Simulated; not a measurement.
# CaMgF4: a trial structure relaxed, part 2 of 3

Where does this trial cell of CaMgF4 go when cell and atoms are let free?

DFT PBE, scalar-relativistic, plane waves, PAW.

## Step 4: Rough relaxation on the coarse mesh

File input.yaml:

```yaml
crystal:
  lattice:
    - [0.0, 3.53895702, 3.53895702]
    - [3.53895702, 0.0, 3.53895702]
    - [3.53895702, 3.53895702, 0.0]
  atoms:
    - { symbol: Ca, position: [0.25, 0.25, 0.25] }
    - { symbol: Mg, position: [0.5, 0.5, 0.5] }
    - { symbol: F, position: [0.87504129, 0.37487614, 0.87504129] }
    - { symbol: F, position: [0.87504129, 0.87504129, 0.87504129] }
    - { symbol: F, position: [0.87504129, 0.87504129, 0.37487614] }
    - { symbol: F, position: [0.37487614, 0.87504129, 0.87504129] }
basis:
  ecutwfc: 420
kpoints:
  mp_grid: { grid: [4, 4, 4] }
hamiltonian:
  xc: pbe
scf:
  occupations: { method: gaussian, width: 0.1 }
  lower_state_search: "off"
output:
  forces: true
  stress: true
  eigenvalues: true
relax:
  adjacent_minimum: "off"
  f_tol: 0.04
  max_steps: 70
  cell: { stress_tol: 0.4 }
```

The run is started by

```
> dft run input.yaml --threads 1 --pin off --max-ram 2560MiB --backend cpu --events-out ev --progress --plain --runs-dir out
```

Standard output:

```text
Warning: RAYON_NUM_THREADS=1 ignored (pool sized by the plan → 1); use --threads N
Engine: dft, x86_64-unknown-linux-gnu
Pseudopotentials: kind: paw
Pseudopotential: Ca, paw, valence charge 10, recommended cutoff 420 eV (normal), Ca.paw
Pseudopotential: Mg, paw, valence charge 10, recommended cutoff 420 eV (normal), Mg.paw
Pseudopotential: F, paw, valence charge 7, recommended cutoff 420 eV (normal), F.paw
Functional definition: PBE
  parameter kappa = 0.804
  parameter beta = 0.06672455060314922
  exchange = pbe_x(kappa = kappa, mu = beta*pi^2/3)
  correlation = pbe_c(beta = beta)
Crystal: 6 atoms, lattice volume = 88.645 Å³
Basis set: ecut = 420 eV, 1759 PW (Γ), exchange–correlation on 72×72×72 points (8 copies of the dense FFT grid, shifted against one another)
Bands: 30, of which v1, the nominal top of the filled ones, is band 24 counted from 1 (23 counted from 0)
Symmetry: 24 space group operations
Space group: F-43m (ITA 216), of the structure as read, at distance tolerance 4.5e-5 Å
k-points: 8 of 64 (time reversal used)
Non-local potential: Ca, projectors of the file, l = 0: 3, l = 1: 2, l = 2: 2
Non-local potential: Mg, projectors of the file, l = 0: 3, l = 1: 2, l = 2: 1
Non-local potential: F, projectors of the file, l = 0: 2, l = 1: 2, l = 2: 1
PAW form: soft (Blöchl's): semilocal exchange-correlation on the pseudo side does not see the compensation charge
PAW one-centre angular grid: Ca, 110 points (default); XC on 64 Gauss nodes
PAW one-centre angular grid: Mg, 110 points (default); XC on 64 Gauss nodes
PAW one-centre angular grid: F, 110 points (default); XC on 64 Gauss nodes
Initial density: superposition of atomic densities (neutral atoms: chi_scale 0, normalization atom), corrected by the library's trained network
Initial wavefunctions: pseudopotential atomic-orbital guess
Functional: x = pbe(κ = 0.804, μ = 0.2195149727645171), c = pbe(β = 0.06672455060314922)
SCF iter   1: F=—  HF=-6972.928090 eV  |F-HF|=—  |Δ(HF+E_count)|=         —  Δρ=3.59e-3  dr2=4.53e-3  ethr=1.77e-3  ⟨swp⟩=7.4  Hψ=1225  notcnv=0
preconditioner: auto → none  [insulator: Δε(μ)=0.311 eV  Ē_g=12.354 eV  σ=0.100 eV  W_gap=0.88  n_scr=14 (ndim 8)  ℏωp=24.3 eV  f_vac=0.000  D(μ)=0.97/eV (n_scr^D=0)  ε∞_Penn≈4.9]
SCF iter   2: F=—  HF=-6972.928609 eV  |F-HF|=—  |Δ(HF+E_count)|=   5.19e-4  Δρ=1.74e-3  dr2=8.81e-4  ethr=9.45e-6  ⟨swp⟩=2.6  Hψ=464  notcnv=0
SCF iter   3: F=—  HF=-6972.928914 eV  |F-HF|=—  |Δ(HF+E_count)|=   3.05e-4  Δρ=5.65e-4  dr2=2.84e-4  ethr=1.83e-6  ⟨swp⟩=2.0  Hψ=374  notcnv=0  defer=2
SCF iter   4: F=—  HF=-6972.928848 eV  |F-HF|=—  |Δ(HF+E_count)|=   6.55e-5  Δρ=1.22e-4  dr2=1.43e-5  ethr=5.92e-7  ⟨swp⟩=2.5  Hψ=350  notcnv=0  defer=2
SCF iter   5: F=—  HF=-6972.928834 eV  |F-HF|=—  |Δ(HF+E_count)|=   1.48e-5  Δρ=1.78e-5  dr2=2.25e-7  ethr=2.98e-8  ⟨swp⟩=2.0  Hψ=356  notcnv=0  defer=3
SCF iter   6: F=-6972.928834 eV  HF=-6972.928834 eV  |F-HF|=4.42e-9  |Δ(HF+E_count)|=   1.86e-7  Δρ=5.15e-6  dr2=1.81e-8  ethr=2.08e-10  ⟨swp⟩=8.0  Hψ=1118  notcnv=0
SCF 1 converged in 6 iterations: F = -6972.928834 eV  dr2 = 1.81e-8
relax step   1: F+E_penalty+E_count = -6972.92883382 eV  Δ(F+E_penalty+E_count) = +0.000e0 eV  max|allowed force component| = 2.574e-3 eV/Å  Δτ_max = 0.0000 Å  P = -7.917 GPa  Ω = 88.645 Å³  (6 SCF iters, dr2 threshold 1.00e-7 eV, accepted)
Crystal: 6 atoms, lattice volume = 76.303 Å³
Basis set: ecut = 420 eV, 1459 PW (Γ), exchange–correlation on 72×72×72 points (8 copies of the dense FFT grid, shifted against one another)
Initial density: handed on by an earlier stage of this run
Initial wavefunctions: those handed on with the density
iter 1 solved again at ethr=7.58e-4 eV; its pass at ethr=3.10e-3 eV (dr2=3.64e-1 eV) is discarded
SCF iter   1: F=—  HF=-6973.446095 eV  |F-HF|=—  |Δ(HF+E_count)|=         —  Δρ=1.70e-2  dr2=3.63e-1  ethr=7.58e-4  ⟨swp⟩=1.0  Hψ=1221  notcnv=0
preconditioner: auto → none  [insulator: Δε(μ)=0.237 eV  Ē_g=12.564 eV  σ=0.100 eV  W_gap=0.83  n_scr=14 (ndim 8)  ℏωp=26.2 eV  f_vac=0.000  D(μ)=1.03/eV (n_scr^D=0)  ε∞_Penn≈5.4]
SCF iter   2: F=—  HF=-6973.347931 eV  |F-HF|=—  |Δ(HF+E_count)|=   9.82e-2  Δρ=5.05e-3  dr2=1.37e-2  ethr=7.57e-4  ⟨swp⟩=2.9  Hψ=406  notcnv=0
SCF iter   3: F=—  HF=-6973.344706 eV  |F-HF|=—  |Δ(HF+E_count)|=   3.22e-3  Δρ=1.70e-3  dr2=1.06e-3  ethr=2.86e-5  ⟨swp⟩=2.0  Hψ=352  notcnv=0
SCF iter   4: F=—  HF=-6973.345072 eV  |F-HF|=—  |Δ(HF+E_count)|=   3.65e-4  Δρ=3.76e-4  dr2=9.27e-5  ethr=2.21e-6  ⟨swp⟩=2.4  Hψ=405  notcnv=0  defer=1
SCF iter   5: F=—  HF=-6973.345115 eV  |F-HF|=—  |Δ(HF+E_count)|=   4.31e-5  Δρ=1.07e-4  dr2=1.15e-5  ethr=1.93e-7  ⟨swp⟩=2.4  Hψ=361  notcnv=0
SCF iter   6: F=-6973.345115 eV  HF=-6973.345116 eV  |F-HF|=2.96e-7  |Δ(HF+E_count)|=   4.09e-7  Δρ=2.38e-5  dr2=4.87e-7  ethr=1.25e-9  ⟨swp⟩=4.8  Hψ=1141  notcnv=0
SCF 2 converged in 6 iterations: F = -6973.345115 eV  dr2 = 4.87e-7
relax step   2: F+E_penalty+E_count = -6973.34511524 eV  Δ(F+E_penalty+E_count) = -4.163e-1 eV  max|allowed force component| = 1.891e-2 eV/Å  Δτ_max = 0.0003 Å  P = -0.787 GPa  Ω = 76.303 Å³  energy of the carried Pulay correction = +4.807e-2 eV  (6 SCF iters, dr2 threshold 6.00e-7 eV, accepted)
Crystal: 6 atoms, lattice volume = 75.138 Å³
iter 1 solved again at ethr=7.92e-6 eV; its pass at ethr=3.10e-3 eV (dr2=3.80e-3 eV) is discarded
SCF iter   1: F=—  HF=-6973.353217 eV  |F-HF|=—  |Δ(HF+E_count)|=         —  Δρ=1.83e-3  dr2=3.62e-3  ethr=7.92e-6  ⟨swp⟩=1.0  Hψ=1123  notcnv=0
preconditioner: auto → none  [insulator: Δε(μ)=0.518 eV  Ē_g=13.013 eV  σ=0.100 eV  W_gap=0.84  n_scr=14 (ndim 8)  ℏωp=26.4 eV  f_vac=0.000  D(μ)=0.88/eV (n_scr^D=0)  ε∞_Penn≈5.1]
SCF iter   2: F=—  HF=-6973.352089 eV  |F-HF|=—  |Δ(HF+E_count)|=   1.13e-3  Δρ=6.51e-4  dr2=1.56e-4  ethr=7.55e-6  ⟨swp⟩=2.8  Hψ=409  notcnv=0
SCF iter   3: F=—  HF=-6973.352063 eV  |F-HF|=—  |Δ(HF+E_count)|=   2.56e-5  Δρ=2.17e-4  dr2=1.09e-5  ethr=3.24e-7  ⟨swp⟩=2.2  Hψ=395  notcnv=0
SCF iter   4: F=—  HF=-6973.352069 eV  |F-HF|=—  |Δ(HF+E_count)|=   5.74e-6  Δρ=5.14e-5  dr2=1.48e-6  ethr=2.28e-8  ⟨swp⟩=2.2  Hψ=399  notcnv=0
iter 5 did not close the SCF: its close was put off for the readings that it lacked (scf_convergence_deferred on its scf_iter line)
SCF iter   5: F=-6973.352070 eV  HF=-6973.352070 eV  |F-HF|=4.56e-8  |Δ(HF+E_count)|=   4.81e-7  Δρ=1.37e-5  dr2=1.61e-7  ethr=3.09e-9  ⟨swp⟩=2.9  Hψ=440  notcnv=0
SCF iter   6: F=-6973.352070 eV  HF=-6973.352070 eV  |F-HF|=2.40e-10  |Δ(HF+E_count)|=   1.69e-8  Δρ=1.21e-6  dr2=8.64e-10  ethr=3.35e-10  ⟨swp⟩=2.5  Hψ=806  notcnv=0
SCF 3 converged in 6 iterations: F = -6973.352070 eV  dr2 = 8.64e-10
relax step   3: F+E_penalty+E_count = -6973.35206972 eV  Δ(F+E_penalty+E_count) = -6.954e-3 eV  max|allowed force component| = 2.760e-2 eV/Å  Δτ_max = 0.0041 Å  P = +0.208 GPa  Ω = 75.138 Å³  energy of the carried Pulay correction = +5.298e-2 eV  (6 SCF iters, dr2 threshold 6.00e-7 eV, accepted)
Basis set: ecut = 420 eV, 1459 PW (Γ), exchange–correlation on 64×64×64 points (8 copies of the dense FFT grid, shifted against one another)
Initial wavefunctions: pseudopotential atomic-orbital guess (no wavefunctions were taken with the density)
iter 1 solved again at ethr=1.53e-6 eV; its pass at ethr=3.10e-3 eV (dr2=7.35e-4 eV) is discarded
SCF iter   1: F=—  HF=-6973.333972 eV  |F-HF|=—  |Δ(HF+E_count)|=         —  Δρ=9.39e-4  dr2=9.15e-5  ethr=1.53e-6  ⟨swp⟩=2.5  Hψ=1762  notcnv=0
preconditioner: auto → none  [insulator: Δε(μ)=0.548 eV  Ē_g=13.057 eV  σ=0.100 eV  W_gap=0.84  n_scr=14 (ndim 8)  ℏωp=26.4 eV  f_vac=0.000  D(μ)=0.88/eV (n_scr^D=0)  ε∞_Penn≈5.1]
SCF iter   2: F=—  HF=-6973.334050 eV  |F-HF|=—  |Δ(HF+E_count)|=   7.80e-5  Δρ=3.92e-4  dr2=1.55e-5  ethr=1.91e-7  ⟨swp⟩=2.0  Hψ=369  notcnv=0
SCF iter   3: F=—  HF=-6973.334079 eV  |F-HF|=—  |Δ(HF+E_count)|=   2.91e-5  Δρ=8.49e-5  dr2=8.46e-7  ethr=3.24e-8  ⟨swp⟩=2.8  Hψ=382  notcnv=0
SCF iter   4: F=—  HF=-6973.334084 eV  |F-HF|=—  |Δ(HF+E_count)|=   4.21e-6  Δρ=7.78e-6  dr2=1.28e-8  ethr=1.76e-9  ⟨swp⟩=2.1  Hψ=377  notcnv=0
iter 5 did not close the SCF: its close was put off for the readings that it lacked (scf_convergence_deferred on its scf_iter line)
SCF iter   5: F=-6973.334084 eV  HF=-6973.334084 eV  |F-HF|=5.36e-10  |Δ(HF+E_count)|=   1.61e-8  Δρ=1.58e-6  dr2=1.03e-9  ethr=2.67e-11  ⟨swp⟩=2.0  Hψ=384  notcnv=0
SCF iter   6: F=-6973.334084 eV  HF=-6973.334084 eV  |F-HF|=5.46e-11  |Δ(HF+E_count)|=  9.52e-10  Δρ=3.49e-7  dr2=3.37e-11  ethr=2.16e-12  ⟨swp⟩=2.4  Hψ=785  notcnv=0
SCF 4 converged in 6 iterations: F = -6973.334084 eV  dr2 = 3.37e-11
relax step   4: F+E_penalty+E_count = -6973.33408355 eV  Δ(F+E_penalty+E_count) = +1.799e-2 eV  max|allowed force component| = 2.760e-2 eV/Å  Δτ_max = 0.0000 Å  P = -0.468 GPa  Ω = 75.138 Å³  stress off target by 4.68e-1 GPa  SCF on the basis re-selected at this cell (its energy is not comparable with the rows above)  (6 SCF iters)
basis re-selected at this cell: Δ(F+E_penalty+E_count) = +1.799e-2 eV, ΔP = -0.676 GPa vs the last step (what re-selecting the basis moved, of the pressure what is left beyond the Pulay correction that the steps carried, after the strain that the cell walked since its last selection, with what the two solves' SCF thresholds leave and, on support functions, any second-order correction that the steps lacked; it is no measure of the basis error at this ecutwfc). The dense FFT grid was sized anew with the basis: this SCF ran on 32×32×32 points, the steps before it on 36×36×36, so part of this shift can come from that change (see relax.cell in the input reference). This SCF's stress stands 4.68e-1 GPa from its target on what of the cell is left free (relax.cell.stress_tol is 4.00e-1 GPa) and its largest allowed force component is 2.76e-2 eV/Å (relax.f_tol is 4.00e-2 eV/Å): not within both, so this SCF does not close the relaxation
Crystal: 6 atoms, lattice volume = 74.526 Å³
iter 1 solved again at ethr=2.33e-6 eV; its pass at ethr=3.10e-3 eV (dr2=1.12e-3 eV) is discarded
SCF iter   1: F=—  HF=-6973.337524 eV  |F-HF|=—  |Δ(HF+E_count)|=         —  Δρ=1.16e-3  dr2=1.12e-3  ethr=2.33e-6  ⟨swp⟩=2.1  Hψ=1018  notcnv=0
preconditioner: auto → none  [insulator: Δε(μ)=0.548 eV  Ē_g=13.071 eV  σ=0.100 eV  W_gap=0.84  n_scr=14 (ndim 8)  ℏωp=26.5 eV  f_vac=0.000  D(μ)=0.88/eV (n_scr^D=0)  ε∞_Penn≈5.1]
SCF iter   2: F=—  HF=-6973.337183 eV  |F-HF|=—  |Δ(HF+E_count)|=   3.41e-4  Δρ=4.44e-4  dr2=5.58e-5  ethr=2.33e-6  ⟨swp⟩=2.6  Hψ=392  notcnv=0
SCF iter   3: F=—  HF=-6973.337206 eV  |F-HF|=—  |Δ(HF+E_count)|=   2.28e-5  Δρ=1.43e-4  dr2=3.37e-6  ethr=1.16e-7  ⟨swp⟩=2.0  Hψ=337  notcnv=0
iter 4 did not close the SCF: its close was put off for the readings that it lacked (scf_convergence_deferred on its scf_iter line)
SCF iter   4: F=-6973.337208 eV  HF=-6973.337208 eV  |F-HF|=3.29e-8  |Δ(HF+E_count)|=   2.42e-6  Δρ=3.46e-5  dr2=4.96e-7  ethr=7.01e-9  ⟨swp⟩=2.6  Hψ=408  notcnv=0
iter 5 did not close the SCF: its close was put off for the readings that it lacked (scf_convergence_deferred on its scf_iter line)
SCF iter   5: F=-6973.337208 eV  HF=-6973.337208 eV  |F-HF|=8.38e-9  |Δ(HF+E_count)|=   1.53e-7  Δρ=6.35e-6  dr2=3.08e-8  ethr=1.03e-9  ⟨swp⟩=2.4  Hψ=349  notcnv=0
SCF iter   6: F=-6973.337208 eV  HF=-6973.337208 eV  |F-HF|=9.19e-11  |Δ(HF+E_count)|=   2.58e-9  Δρ=7.96e-7  dr2=4.36e-10  ethr=6.42e-11  ⟨swp⟩=2.0  Hψ=698  notcnv=0
SCF 5 converged in 6 iterations: F = -6973.337208 eV  dr2 = 4.36e-10
relax step   5: F+E_penalty+E_count = -6973.33720844 eV  Δ(F+E_penalty+E_count) = -3.125e-3 eV  max|allowed force component| = 2.121e-2 eV/Å  Δτ_max = 0.0039 Å  P = +0.138 GPa  Ω = 74.526 Å³  energy of the carried Pulay correction = +2.400e-3 eV  (6 SCF iters, dr2 threshold 5.47e-7 eV, accepted)
iter 1 solved again at ethr=1.65e-6 eV; its pass at ethr=3.10e-3 eV (dr2=7.90e-4 eV) is discarded
SCF iter   1: F=—  HF=-6973.334633 eV  |F-HF|=—  |Δ(HF+E_count)|=         —  Δρ=9.44e-5  dr2=9.23e-7  ethr=1.65e-6  ⟨swp⟩=2.2  Hψ=1674  notcnv=0
eigensolver tolerance schedule: the retry pair's looser diagonalisation over-reported the residual by 854.21 of it (diagonalisation noise at 0.83 of the residual, at the tolerance the schedule requests for it); recorded, not acted on — ethr = c·dr2/N_el stays at c = 1.0e-1
preconditioner: auto → none  [insulator: Δε(μ)=0.566 eV  Ē_g=13.094 eV  σ=0.100 eV  W_gap=0.84  n_scr=14 (ndim 8)  ℏωp=26.5 eV  f_vac=0.000  D(μ)=0.88/eV (n_scr^D=0)  ε∞_Penn≈5.1]
SCF iter   2: F=—  HF=-6973.334674 eV  |F-HF|=—  |Δ(HF+E_count)|=   4.09e-5  Δρ=3.94e-5  dr2=1.43e-7  ethr=1.92e-9  ⟨swp⟩=2.8  Hψ=465  notcnv=0
SCF iter   3: F=—  HF=-6973.334674 eV  |F-HF|=—  |Δ(HF+E_count)|=   2.14e-7  Δρ=6.59e-6  dr2=4.32e-9  ethr=2.98e-10  ⟨swp⟩=2.0  Hψ=354  notcnv=0
iter 4 did not close the SCF: its close was put off for the readings that it lacked (scf_convergence_deferred on its scf_iter line)
SCF iter   4: F=-6973.334674 eV  HF=-6973.334674 eV  |F-HF|=6.55e-11  |Δ(HF+E_count)|=   9.11e-9  Δρ=6.40e-7  dr2=9.57e-11  ethr=9.00e-12  ⟨swp⟩=2.0  Hψ=392  notcnv=0
iter 5 did not close the SCF: its close was put off for the readings that it lacked (scf_convergence_deferred on its scf_iter line)
SCF iter   5: F=-6973.334674 eV  HF=-6973.334674 eV  |F-HF|=2.73e-12  |Δ(HF+E_count)|=  9.73e-11  Δρ=1.40e-7  dr2=8.86e-12  ethr=1.00e-12  ⟨swp⟩=2.0  Hψ=256  notcnv=0
SCF iter   6: F=-6973.334674 eV  HF=-6973.334674 eV  |F-HF|=2.73e-12  |Δ(HF+E_count)|=  4.55e-12  Δρ=4.17e-8  dr2=2.93e-13  ethr=1.00e-12  ⟨swp⟩=1.9  Hψ=538  notcnv=0
SCF 6 converged in 6 iterations: F = -6973.334674 eV  dr2 = 2.93e-13
relax step   6: F+E_penalty+E_count = -6973.33467433 eV  Δ(F+E_penalty+E_count) = +2.534e-3 eV  max|allowed force component| = 2.120e-2 eV/Å  Δτ_max = 0.0000 Å  P = +0.086 GPa  Ω = 74.526 Å³  stress off target by 8.56e-2 GPa  SCF on the basis re-selected at this cell (its energy is not comparable with the rows above)  (6 SCF iters)
basis re-selected at this cell: Δ(F+E_penalty+E_count) = +2.534e-3 eV, ΔP = -0.053 GPa vs the last step (what re-selecting the basis moved, of the pressure what is left beyond the Pulay correction that the steps carried, after the strain that the cell walked since its last selection, with what the two solves' SCF thresholds leave and, on support functions, any second-order correction that the steps lacked; it is no measure of the basis error at this ecutwfc). This SCF's stress stands 8.56e-2 GPa from its target on what of the cell is left free (relax.cell.stress_tol is 4.00e-1 GPa) and its largest allowed force component is 2.12e-2 eV/Å (relax.f_tol is 4.00e-2 eV/Å): within both
SCF converged after 6 iterations
Free energy (F): -6973.334674 eV
Harris-Foulkes:  -6973.334674 eV  (|F-HF|=2.73e-12)
Internal energy: -6973.330274 eV  (E = F + TS)
E sigma→0 (E₀):  -6973.332474 eV
Entropy (-TS):   -0.004400 eV (-0.733 meV/atom)
Fermi energy:    6.426755 eV
--- Per-component energies (eV) ---
  E_band       = -567.259785
  E_kinetic    = 1175.801148
  E_local      = -4096.681373  (includes V_loc(G=0)·N_el)
  E_nonlocal   = 452.509279
  E_hartree    = 1438.119742
  E_xc         = -485.173831
  E_vxc        = -617.362658  (∫ρ·V_xc dr)
  E_paw        = -1952.458810  (= ΣΔE_a)
  E_vpaw       = -357.773951  (= ΣTr[D̂ρ^β])
  E_aug_tail   = 0.008294  (compensation charges beyond the density's cutoff)
  E_ewald      = -3505.454724
  E_smearing   = -0.004400  (= −TS)
  E_closure    = 0.000000  (closes the sum)
  Σ components = -6973.334674   (vs F -6973.334674, Δ=0.00e0)
--- Forces (eV/Å), atoms counted from 1 ---
  atom   1  Ca    -0.00000000     0.00000000     0.00000000
  atom   2  Mg     0.00000000    -0.00000000    -0.00000000
  atom   3  F      0.02119859    -0.02119859     0.02119859
  atom   4  F     -0.02119859    -0.02119859    -0.02119859
  atom   5  F      0.02119859     0.02119859    -0.02119859
  atom   6  F     -0.02119859     0.02119859     0.02119859
  max |Σ_I F_I| component: 1.04e-17 eV/Å
--- Stress (GPa, compression-positive) ---
        0.085609      -0.000000      -0.000000
       -0.000000       0.085609       0.000000
       -0.000000       0.000000       0.085609
  P = ⅓ Tr σ = 0.0856 GPa (0.856 kbar)
--- Band table (eV; the first three rows and the last of 8) ---
  k-point 0: bands = ["-71.7749", "-38.5279", "-38.5279", "-38.5279", "-35.0542", "-16.0277", "-16.0277", "-16.0277", "-15.7000", "-14.1612", "-14.1612", "-14.1612", "1.5710", "1.9040", "1.9040", "1.9040", "2.4943", "2.4943", "5.1377", "5.1377", "5.1377", "5.5873", "6.3562", "6.3562", "6.3562", "9.5413", "9.5413", "9.5413", "11.2923", "11.2923"]
  k-point 1: bands = ["-71.7749", "-38.5281", "-38.5279", "-38.5279", "-35.0532", "-16.1884", "-16.0293", "-16.0293", "-15.4008", "-14.3312", "-14.1676", "-14.1676", "1.5823", "2.0640", "2.0884", "2.0884", "2.7104", "2.7104", "4.6886", "4.6886", "5.1453", "5.3365", "6.2911", "6.2911", "6.9225", "9.2638", "9.7258", "9.7258", "11.1391", "11.1391"]
  k-point 2: bands = ["-71.7749", "-38.5284", "-38.5279", "-38.5279", "-35.0523", "-16.2757", "-16.0310", "-16.0310", "-15.0770", "-14.5991", "-14.1740", "-14.1740", "1.4030", "2.2422", "2.2422", "2.7266", "3.2899", "3.2899", "3.8837", "3.8837", "4.5662", "5.1528", "6.2477", "6.2477", "7.3677", "9.9894", "9.9894", "10.2638", "10.9199", "10.9199"]
  k-point 7: bands = ["-71.7749", "-38.5284", "-38.5280", "-38.5279", "-35.0516", "-16.1820", "-16.0919", "-16.0773", "-14.9040", "-14.8039", "-14.1907", "-14.1390", "1.6807", "2.0409", "2.5761", "2.7518", "3.4613", "3.5350", "3.8112", "3.8249", "4.5315", "4.6086", "5.9756", "5.9802", "7.8374", "9.5195", "10.1100", "10.5362", "10.8874", "11.6565"]
--- Relaxed structure (4 steps of the walk, 4 accepted, 2 SCFs on fresh bases) ---
  F+E_penalty+E_count = -6973.33467433 eV   max|allowed force component| = 2.120e-2 eV/Å   (the final SCF, on the basis selected at the relaxed cell)
  cell:  # Å, volume = 74.5256 Å³
    - [2.127317823733909e-33, 3.3400921139518234, 3.3400921139518234]
    - [3.3400921139518234, 2.2865481997618957e-33, 3.3400921139518234]
    - [3.3400921139518234, 3.3400921139518234, 4.006236260864157e-33]
  atoms:
    - { symbol: Ca, position: [0.24999999999999997, 0.24999999999999997, 0.24999999999999997] }
    - { symbol: Mg, position: [0.5, 0.5, 0.5] }
    - { symbol: F, position: [0.8750557077477006, 0.37483287675689847, 0.8750557077477005] }
    - { symbol: F, position: [0.8750557077477006, 0.8750557077477006, 0.8750557077477006] }
    - { symbol: F, position: [0.8750557077477006, 0.8750557077477006, 0.37483287675689847] }
    - { symbol: F, position: [0.37483287675689847, 0.8750557077477006, 0.8750557077477005] }
```

It took 8.6 s on 1 thread of Intel Xeon 6975P-C (Granite Rapids), shared host; peak memory 0.42 GiB.

Relaxation path:

| step | E - E(step 1) (eV/cell) | largest force component (eV/Å) | pressure (GPa) | volume (Å³) |
| --- | --- | --- | --- | --- |
| 1 | 0.0000 | 0.0026 | -7.92 | 88.65 |
| 2 | -0.4163 | 0.0189 | -0.79 | 76.30 |
| 3 | -0.4232 | 0.0276 | 0.21 | 75.14 |
| 4 | -0.4052 | 0.0276 | -0.47 | 75.14 |
| 5 | -0.4084 | 0.0212 | 0.14 | 74.53 |
| 6 | -0.4058 | 0.0212 | 0.09 | 74.53 |

Step 1 is the start. Steps 4, 6 each repeat the geometry before them on a plane-wave basis chosen anew, so the energy can jump there without any move.

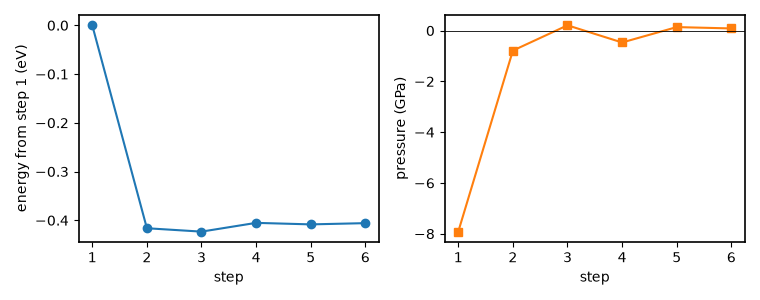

Energy and pressure along the relaxation.

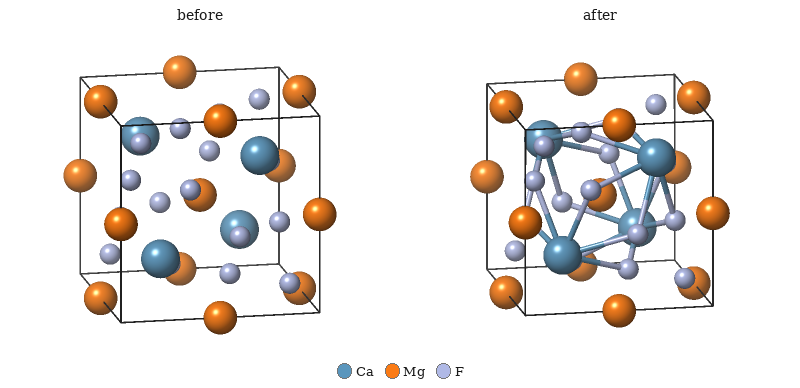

The structure before (left) and after (right) the relaxation, drawn at the same scale.

Lengths and angles in the start's conventional setting:

|  | before | after | change |
| --- | --- | --- | --- |
| a (Å) | 7.078 | 6.680 | -5.6 % |
| b (Å) | 7.078 | 6.680 | -5.6 % |
| c (Å) | 7.078 | 6.680 | -5.6 % |
| volume (Å³/atom) | 14.77 | 12.42 | -15.9 % |
| shortest distance (Å) | 2.502 | 2.361 | -5.6 % |
| space group (0.01 Å) | F-43m | F-43m | same |

Forces and stress were held to the start's 24 operations: a distortion of lower symmetry was not tested.

(Part 2 of 3 ends here.)
